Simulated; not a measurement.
# TaC (Fm-3m): thermal expansion from first principles

Aim: the lattice, expansion, heat capacity and bulk modulus of TaC as it warms.

Main program and level: unnamed code; DFT PBE+D3(BJ), scalar-relativistic, plane waves, PAW.

The database entry behind the starting cell differs from later determinations by our own check (0.1 to 0.3 % short, probably kX units), so it need not match the best structure at ambient conditions.

## Step 1: Starting point

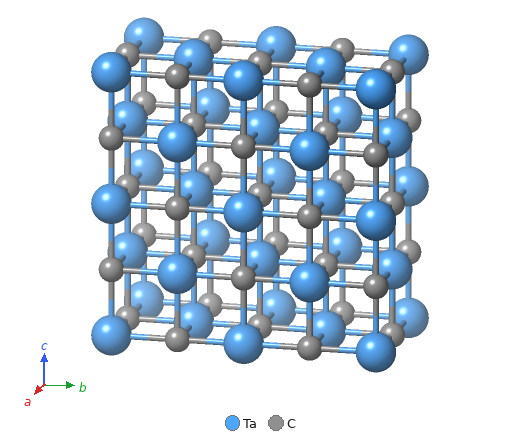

Start, viewed slightly off an axis; tantalum blue, carbon grey. 1×2×2 cells are drawn. This picture shows the conventional cell, with its axes. Some periodic images of atoms are drawn too.

## Step 2: Probe on a coarse mesh

A cheap single point shows whether the cell is a metal or an insulator and how far it is from rest; that sets the k-mesh and the occupations of what follows.

input.yaml

```yaml
crystal:
  lattice:
    - [0.0, 2.223, 2.223]
    - [2.223, 0.0, 2.223]
    - [2.223, 2.223, 0.0]
  atoms:
    - { symbol: Ta, position: [0.0, 0.0, 0.0] }
    - { symbol: C, position: [0.5, 0.5, 0.5] }
kpoints:
  mp_grid: { grid: [8, 8, 8] }
hamiltonian:
  xc: pbe
  dispersion: d3bj
scf:
  occupations: { method: gaussian, width: 0.1 }
output:
  forces: true
  stress: true
  eigenvalues: true
```

Started as:

```console
$ dft run input.yaml --threads 4 --pin off --max-ram 8192MiB --backend cpu --events-out ev --progress --plain --runs-dir out
```

Numbers of over 12 decimals in the logs are rounded to 6 here.

What it wrote:

```text
Engine: dft, aarch64-unknown-linux-gnu
Pseudopotentials: kind: paw
Pseudopotential: Ta, paw, valence charge 13, recommended cutoff 420 eV (normal), Ta.paw
Pseudopotential: C, paw, valence charge 4, recommended cutoff 420 eV (normal), C.paw
Functional definition: PBE
  parameter kappa = 0.804
  parameter beta = 0.066725
  exchange = pbe_x(kappa = kappa, mu = beta*pi^2/3)
  correlation = pbe_c(beta = beta)
Crystal: 2 atoms, lattice volume = 21.971 Å³
Basis set: ecut = 420 eV, 411 PW (Γ), exchange–correlation on 48×48×48 points (8 copies of the dense FFT grid, shifted against one another)
Bands: 13, of which v1, the nominal top of the filled ones, is band 9 counted from 1 (8 counted from 0)
Symmetry: 48 space group operations
Space group: Fm-3m (ITA 225), of the structure as read, at distance tolerance 2.8e-5 Å
k-points: 29 of 512
Non-local potential: Ta, projectors of the file, l = 0: 3, l = 1: 2, l = 2: 2, l = 3: 1
Non-local potential: C, projectors of the file, l = 0: 2, l = 1: 2, l = 2: 1
PAW form: soft (Blöchl's): semilocal exchange-correlation on the pseudo side does not see the compensation charge
PAW one-centre angular grid: Ta, 590 points (default); XC on 64 Gauss nodes
PAW one-centre angular grid: C, 110 points (default); XC on 64 Gauss nodes
Initial density: superposition of atomic densities (neutral atoms: chi_scale 0, normalization atom), corrected by the library's trained network
Initial wavefunctions: pseudopotential atomic-orbital guess
Functional: x = pbe(κ = 0.804, μ = 0.219515), c = pbe(β = 0.066725)
SCF iter   1: F=—  HF=-10185.300376 eV  |F-HF|=—  |Δ(HF+E_count)|=         —  Δρ=2.06e-3  dr2=8.00e-4  ethr=1.77e-3  ⟨swp⟩=5.4  Hψ=1973  notcnv=0
preconditioner: auto → none  [insulator: Δε(μ)=0.364 eV  Ē_g=10.403 eV  σ=0.100 eV  W_gap=0.80  n_scr=8 (ndim 8)  ℏωp=23.8 eV  f_vac=0.000  D(μ)=1.01/eV (n_scr^D=14)  ε∞_Penn≈6.2]
SCF iter   2: F=—  HF=-10185.300425 eV  |F-HF|=—  |Δ(HF+E_count)|=   4.86e-5  Δρ=1.00e-3  dr2=1.42e-4  ethr=4.71e-6  ⟨swp⟩=2.3  Hψ=778  notcnv=0
SCF iter   3: F=—  HF=-10185.300472 eV  |F-HF|=—  |Δ(HF+E_count)|=   4.74e-5  Δρ=1.17e-4  dr2=1.49e-6  ethr=8.35e-7  ⟨swp⟩=2.1  Hψ=479  notcnv=0
SCF iter   4: F=—  HF=-10185.300466 eV  |F-HF|=—  |Δ(HF+E_count)|=   6.38e-6  Δρ=2.73e-5  dr2=3.98e-8  ethr=8.77e-9  ⟨swp⟩=2.0  Hψ=608  notcnv=0
iter 5 did not close the SCF: its close was put off for the readings that it lacked (scf_convergence_deferred on its scf_iter line)
SCF iter   5: F=-10185.300466 eV  HF=-10185.300466 eV  |F-HF|=1.31e-9  |Δ(HF+E_count)|=   5.57e-8  Δρ=5.86e-6  dr2=2.09e-9  ethr=2.34e-10  ⟨swp⟩=2.6  Hψ=524  notcnv=0
SCF iter   6: F=-10185.300466 eV  HF=-10185.300466 eV  |F-HF|=1.09e-11  |Δ(HF+E_count)|=   1.75e-9  Δρ=3.59e-7  dr2=1.24e-11  ethr=1.23e-11  ⟨swp⟩=2.7  Hψ=1219  notcnv=0
SCF 1 converged in 6 iterations: F = -10185.300466 eV  dr2 = 1.24e-11
  greatest PAW one-centre occupation: 0.999 electrons in one spin orbital (limit 2), on the Ta atom at site 0 (counted from 0), in its partial waves of l = 0
SCF converged after 6 iterations
Free energy (F): -10185.300466 eV
Harris-Foulkes:  -10185.300466 eV  (|F-HF|=1.09e-11)
Internal energy: -10185.295336 eV  (E = F + TS)
E sigma→0 (E₀):  -10185.297901 eV
Entropy (-TS):   -0.005130 eV (-2.565 meV/atom)
Fermi energy:    20.361589 eV
--- Per-component energies (eV) ---
  E_band       = -62.076414
  E_kinetic    = 457.696701
  E_local      = -548.687800  (includes V_loc(G=0)·N_el)
  E_nonlocal   = 41.126181
  E_hartree    = 186.989692
  E_xc         = -268.374171
  E_vxc        = -266.104816  (∫ρ·V_xc dr)
  E_paw        = -8496.022141  (= ΣΔE_a)
  E_vpaw       = -120.086172  (= ΣTr[D̂ρ^β])
  E_aug_tail   = 0.000142  (compensation charges beyond the density's cutoff)
  E_ewald      = -1557.098026
  E_disp       = -0.925913  (pairwise vdW)
  E_smearing   = -0.005130  (= −TS)
  E_closure    = 0.000000  (closes the sum)
  Σ components = -10185.300466   (vs F -10185.300466, Δ=0.00e0)
--- Forces (eV/Å), atoms counted from 1 ---
  atom   1  Ta    -0.00000000     0.00000000    -0.00000000
  atom   2  C      0.00000000    -0.00000000    -0.00000000
  max |Σ_I F_I| component: 3.88e-30 eV/Å
--- Stress (GPa, compression-positive) ---
       -0.289320      -0.000000      -0.000000
       -0.000000      -0.289320       0.000000
       -0.000000       0.000000      -0.289320
  P = ⅓ Tr σ = -0.2893 GPa (-2.893 kbar)
--- Band table (eV; the first three rows and the last of 29) ---
  k-point 0: bands = [... 5 lower, 18.8143, 18.8143, 18.8143, 19.6649, 19.6649, 19.6649, 20.8269, 20.8269]
  k-point 1: bands = [... 5 lower, 17.1706, 17.6782, 17.6782, 19.4850, 19.4850, 20.4568, 23.0122, 23.0122]
  k-point 2: bands = [... 5 lower, 14.9011, 16.0316, 16.0316, 20.5936, 20.5936, 21.1889, 25.9702, 25.9702]
  k-point 28: bands = [... 5 lower, 14.8395, 15.1399, 15.1399, 21.7813, 21.7813, 24.3145, 25.1918, 26.6119]
```

Run time: 0.32 s. Hardware: 4 threads of Arm Neoverse V1, shared host; peak memory 0.23 GiB; 0.87 s of CPU time.

The column dr2 measures how far the density is from self-consistency, as an energy; F and HF (Harris–Foulkes) agree once it is small.

Numbers from this step:

* pressure: -0.2893 GPa
* volume per atom: 10.99 Å³
* gap on the k-mesh: 0 eV

The start is under -0.29 GPa at this level and looks like a metal on this mesh.

## Step 3: Finding the static equilibrium

The vibrations must be taken about the equilibrium of this functional, not about the starting cell, so the structure is relaxed.

input.yaml, the sections that differ from step 2:

```yaml
kpoints:
  mp_grid: { grid: [16, 16, 16] }
output:
  forces: true
  stress: true
  eigenvalues: true
  write_density: true
  write_potential: true
  elf: true
  volumetric_format: npy
relax:
  adjacent_minimum: "off"
  f_tol: 0.005
  max_steps: 80
  cell: { stress_tol: 0.05 }
# crystal, hamiltonian, scf: as in step 2
```

What it wrote:

```text
[...]
Crystal: 2 atoms, lattice volume = 21.971 Å³
Basis set: ecut = 420 eV, 411 PW (Γ), exchange–correlation on 48×48×48 points (8 copies of the dense FFT grid, shifted against one another)
Bands: 13, of which v1, the nominal top of the filled ones, is band 9 counted from 1 (8 counted from 0)
Symmetry: 48 space group operations
[...]
k-points: 145 of 4096
[...]
SCF iter   1: F=—  HF=-10185.307752 eV  |F-HF|=—  |Δ(HF+E_count)|=         —  Δρ=1.87e-3  dr2=5.27e-4  ethr=1.77e-3  ⟨swp⟩=5.4  Hψ=9822  notcnv=0
[...]
SCF iter   6: F=-10185.307887 eV  HF=-10185.307887 eV  |F-HF|=6.64e-10  |Δ(HF+E_count)|=   6.29e-9  Δρ=3.10e-6  dr2=1.07e-9  ethr=3.37e-11  ⟨swp⟩=6.0  Hψ=10013  notcnv=0
SCF 1 converged in 6 iterations: F = -10185.307887 eV  dr2 = 1.07e-9
[...]
relax step   1: F+E_penalty+E_count = -10185.30788676 eV  Δ(F+E_penalty+E_count) = +0.000e0 eV  max|allowed force component| = 3.550e-30 eV/Å  Δτ_max = 0.0000 Å  P = -0.363 GPa  Ω = 21.971 Å³  (6 SCF iters, dr2 threshold 1.00e-7 eV, accepted)
Crystal: 2 atoms, lattice volume = 21.934 Å³
[...]
iter 1 solved again at ethr=1.73e-7 eV; its pass at ethr=3.10e-3 eV (dr2=2.95e-5 eV) is discarded
[...]
SCF iter   6: F=-10185.307976 eV  HF=-10185.307976 eV  |F-HF|=9.09e-12  |Δ(HF+E_count)|=  1.09e-11  Δρ=1.08e-7  dr2=2.27e-12  ethr=1.00e-12  ⟨swp⟩=4.4  Hψ=7917  notcnv=0
SCF 2 converged in 6 iterations: F = -10185.307976 eV  dr2 = 2.27e-12
relax step   2: F+E_penalty+E_count = -10185.30797597 eV  Δ(F+E_penalty+E_count) = -8.921e-5 eV  max|allowed force component| = 2.071e-30 eV/Å  Δτ_max = 0.0000 Å  P = +0.207 GPa  Ω = 21.934 Å³  energy of the carried Pulay correction = +7.140e-5 eV  (6 SCF iters, dr2 threshold 2.00e-7 eV, accepted)
Crystal: 2 atoms, lattice volume = 21.948 Å³
[...]
SCF iter   6: F=-10185.307959 eV  HF=-10185.307959 eV  |F-HF|=1.82e-12  |Δ(HF+E_count)|=  5.46e-12  Δρ=3.86e-8  dr2=2.92e-13  ethr=1.00e-12  ⟨swp⟩=4.0  Hψ=7494  notcnv=0
SCF 3 converged in 6 iterations: F = -10185.307959 eV  dr2 = 2.92e-13
relax step   3: F+E_penalty+E_count = -10185.30795860 eV  Δ(F+E_penalty+E_count) = +1.737e-5 eV  max|allowed force component| = 1.939e-30 eV/Å  Δτ_max = 0.0000 Å  P = -0.000 GPa  Ω = 21.948 Å³  energy of the carried Pulay correction = +4.544e-5 eV  (6 SCF iters, dr2 threshold 1.07e-7 eV, accepted)
[...]
SCF iter   1: F=—  HF=-10185.307930 eV  |F-HF|=—  |Δ(HF+E_count)|=         —  Δρ=3.04e-6  dr2=6.65e-10  ethr=6.31e-8  ⟨swp⟩=3.2  Hψ=14921  notcnv=0
eigensolver tolerance schedule: the retry pair's looser diagonalisation over-reported the residual by 16131.51 of it (diagonalisation noise at 0.49 of the residual, at the tolerance the schedule requests for it); recorded, not acted on — ethr = c·dr2/N_el stays at c = 1.0e-1
SCF iter   2: F=—  HF=-10185.307930 eV  |F-HF|=—  |Δ(HF+E_count)|=   4.69e-7  Δρ=1.48e-6  dr2=9.61e-11  ethr=3.91e-12  ⟨swp⟩=3.1  Hψ=3690  notcnv=0
[...]
SCF iter   7: F=-10185.307930 eV  HF=-10185.307930 eV  |F-HF|=1.82e-12  |Δ(HF+E_count)|=  3.64e-12  Δρ=6.43e-10  dr2=1.20e-16  ethr=1.00e-12  ⟨swp⟩=2.1  Hψ=4934  notcnv=0
SCF 4 converged in 7 iterations: F = -10185.307930 eV  dr2 = 1.20e-16
relax step   4: F+E_penalty+E_count = -10185.30793043 eV  Δ(F+E_penalty+E_count) = +2.818e-5 eV  max|allowed force component| = 1.791e-30 eV/Å  Δτ_max = 0.0000 Å  P = -0.003 GPa  Ω = 21.948 Å³  stress off target by 2.76e-3 GPa  SCF on the basis re-selected at this cell (its energy is not comparable with the rows above)  (7 SCF iters)
basis re-selected at this cell: Δ(F+E_penalty+E_count) = +2.818e-5 eV, ΔP = -0.002 GPa vs the last step (what re-selecting the basis moved, of the pressure what is left beyond the Pulay correction that the steps carried, after the strain that the cell walked since its last selection, with what the two solves' SCF thresholds leave and, on support functions, any second-order correction that the steps lacked; it is no m [...]
SCF converged after 7 iterations
Free energy (F): -10185.307930 eV
[...]
Internal energy: -10185.306335 eV  (E = F + TS)
E sigma→0 (E₀):  -10185.307133 eV
Entropy (-TS):   -0.001596 eV (-0.798 meV/atom)
Fermi energy:    20.157978 eV
[...]
--- Stress (GPa, compression-positive) ---
       -0.002759      -0.000000      -0.000000
       -0.000000      -0.002759      -0.000000
       -0.000000      -0.000000      -0.002759
  P = ⅓ Tr σ = -0.0028 GPa (-0.028 kbar)
--- Band table (eV; the first three rows and the last of 145) ---
  k-point 0: bands = [... 5 lower, 18.8375, 18.8375, 18.8375, 19.6839, 19.6839, 19.6839, 20.8540, 20.8540]
  k-point 1: bands = [... 5 lower, 18.2287, 18.5754, 18.5754, 19.3313, 19.3313, 20.0558, 21.6890, 21.6890]
  k-point 2: bands = [... 5 lower, 17.1904, 17.6980, 17.6980, 19.5089, 19.5089, 20.4796, 23.0393, 23.0393]
  k-point 144: bands = [... 5 lower, 14.8569, 15.1597, 15.1597, 21.8067, 21.8067, 24.3484, 25.2261, 26.6492]
--- Relaxed structure (3 steps of the walk, 3 accepted, 1 SCFs on fresh bases) ---
  F+E_penalty+E_count = -10185.30793043 eV   max|allowed force component| = 1.791e-30 eV/Å   (the final SCF, on the basis selected at the relaxed cell)
  cell:  # Å, volume = 21.9476 Å³
    - [0, 2.222214, 2.222214]
    - [2.222214, 0, 2.222214]
    - [2.222214, 2.222214, 0]
  atoms:
    - { symbol: Ta, position: [0, 0, 0] }
    - { symbol: C, position: [0.5, 0.5, 0.5] }
```

It took 3.5 s on 4 threads; peak memory 0.32 GiB.

Little changed from the start: no atom moved by 0.005 Å and no cell edge by 0.1 %.

This step gave:

| Item | Value |
| --- | --- |
| pressure | -0.002759 GPa |
| volume per atom | 10.97 Å³ |

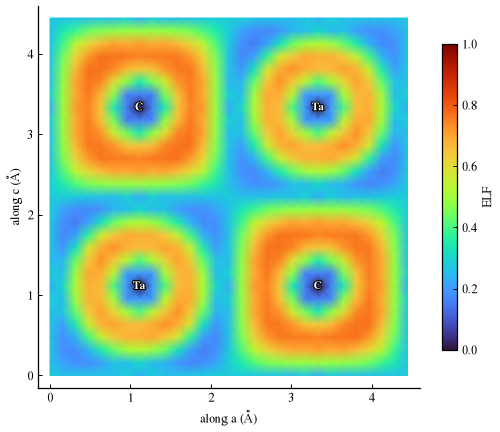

ELF in the ac plane of the conventional cell at fractional y = 0.000, with atoms of Ta and C within 0.2 Å of it. It is the smooth field of the valence electrons, not physical close to the nuclei. The map starts off the cell's origin, so that atoms lie inside it.

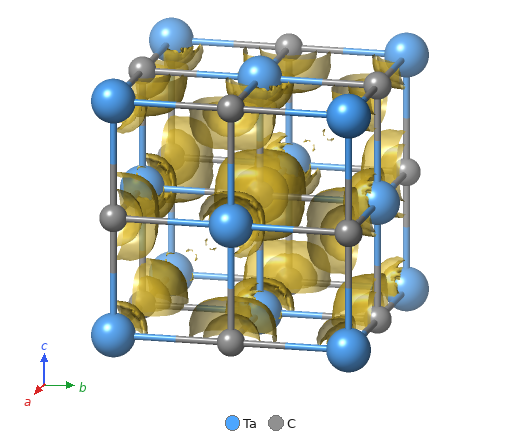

Surface of ELF = 0.7.

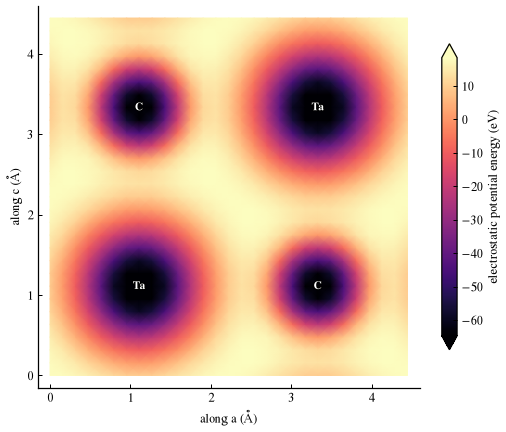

Electrostatic potential energy in the ac plane of the conventional cell at fractional y = 0.000, with atoms of Ta and C within 0.2 Å of it. With pseudopotentials it is smooth inside the atoms' cores, unlike the true potential. The map starts off the cell's origin, so that atoms lie inside it.

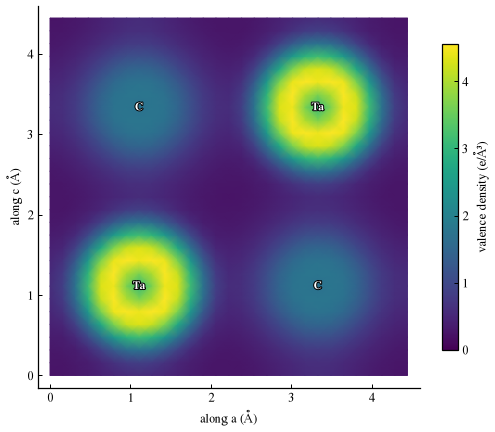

Valence density in the ac plane of the conventional cell at fractional y = 0.000, with atoms of Ta and C within 0.2 Å of it. It is the smooth field of the valence electrons, not physical close to the nuclei. The map starts off the cell's origin, so that atoms lie inside it.

## Step 4: Tight relaxation

The thresholds are tightened for a last relaxation ahead of the phonons, and where mesh or smearing change with them the cell follows.

input.yaml

```yaml
crystal:
  lattice:
    - [0.0, 2.2222137718, 2.2222137718]
    - [2.2222137718, 0.0, 2.2222137718]
    - [2.2222137718, 2.2222137718, 0.0]
  atoms:
    - { symbol: Ta, position: [0.0, 0.0, 0.0] }
    - { symbol: C, position: [0.5, 0.5, 0.5] }
kpoints:
  mp_grid: { grid: [16, 16, 16] }
hamiltonian:
  xc: pbe
  dispersion: d3bj
scf:
  occupations: { method: methfessel_paxton, width: 0.2 }
output:
  forces: true
  stress: true
  eigenvalues: true
relax:
  adjacent_minimum: "off"
  f_tol: 0.001
  max_steps: 60
  cell: { stress_tol: 0.01 }
```

What it wrote:

```text
[...]
Crystal: 2 atoms, lattice volume = 21.948 Å³
Basis set: ecut = 420 eV, 411 PW (Γ), exchange–correlation on 48×48×48 points (8 copies of the dense FFT grid, shifted against one another)
Bands: 13, of which v1, the nominal top of the filled ones, is band 9 counted from 1 (8 counted from 0)
Symmetry: 48 space group operations
[...]
k-points: 145 of 4096
[...]
k-point 144: bands = [... 5 lower, 14.8583, 15.1612, 15.1612, 21.8084, 21.8084, 24.3500, 25.2280, 26.6514]
--- Relaxed structure (3 steps of the walk, 3 accepted, 1 SCFs on fresh bases) ---
[...]
cell:  # Å, volume = 21.9461 Å³
    - [0.0, 2.222161, 2.222161]
    - [2.222161, 0, 2.222161]
    - [2.222161, 2.222161, 0]
  atoms:
    - { symbol: Ta, position: [0, 0, 0] }
    - { symbol: C, position: [0.5, 0.5, 0.5] }
[key lines of the parts left out:]
SCF converged after 4 iterations
Free energy (F): -10185.306275 eV
Fermi energy:    20.161482 eV
P = ⅓ Tr σ = -0.0001 GPa (-0.001 kbar)
```

It took 3 s on 4 threads; peak memory 0.29 GiB.

Little changed from the start: no atom moved by 0.005 Å and no cell edge by 0.1 %.

Numbers from this step:

- pressure: -1.29e-4 GPa

The residual pressure is -1.3e-4 GPa, small enough for phonons.

[end of part 1 of 2]

[Logs are printed without paths, hosts, clocks, repeated set-up lines and the standing remarks that a program may print on its own settings, such as how far it seeks lower states.]

[Hosts, paths, dates, database ids (printed as entryN), source tags and the programs' standing remarks are cut or masked in the printed files.]

[A step with changed settings may run another functional than the one named; its input shows which.]
